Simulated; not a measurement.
# PtS₂: crystal structure

PtS₂ in the trigonal space group P3̄m1; a = 3.583 Å and c = 4.664 Å. Cell and atoms were relaxed with PBE with D3(BJ) dispersion.

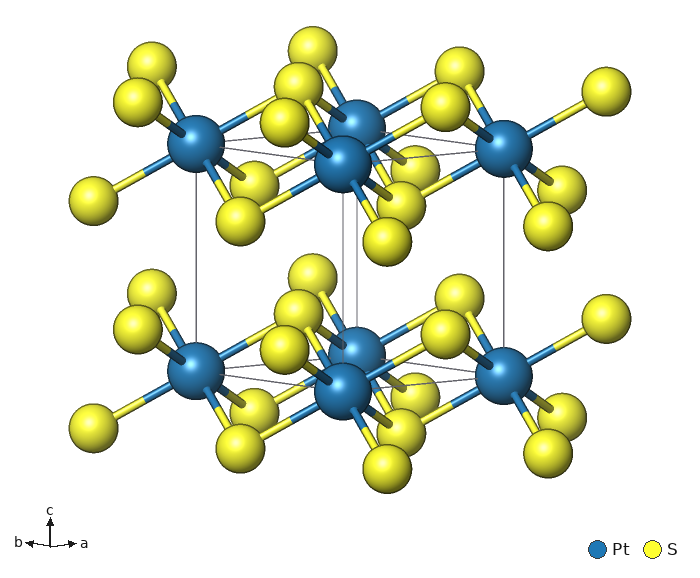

Thin lines mark the conventional cell. Atoms beyond the cell are drawn where they complete the neighbours of those inside.

Each Pt has six S neighbours, 2.39 Å away, at the corners of a distorted octahedron. The PtS₆ octahedra share edges with one another. Each S is bound to three Pt. The bonds drawn link the atoms into layers; none run from one layer to the next.

The conventional cell holds 1 formula unit in 51.9 Å³, which makes a density of 8.30 g/cm³.

The run (cell relaxation, PBE+D3(BJ), PtS2, 3 atoms, k-mesh 12×12×8, cutoff 420 eV) took 9 s on 4 threads of AMD EPYC 7B13 (Zen 3), shared host.
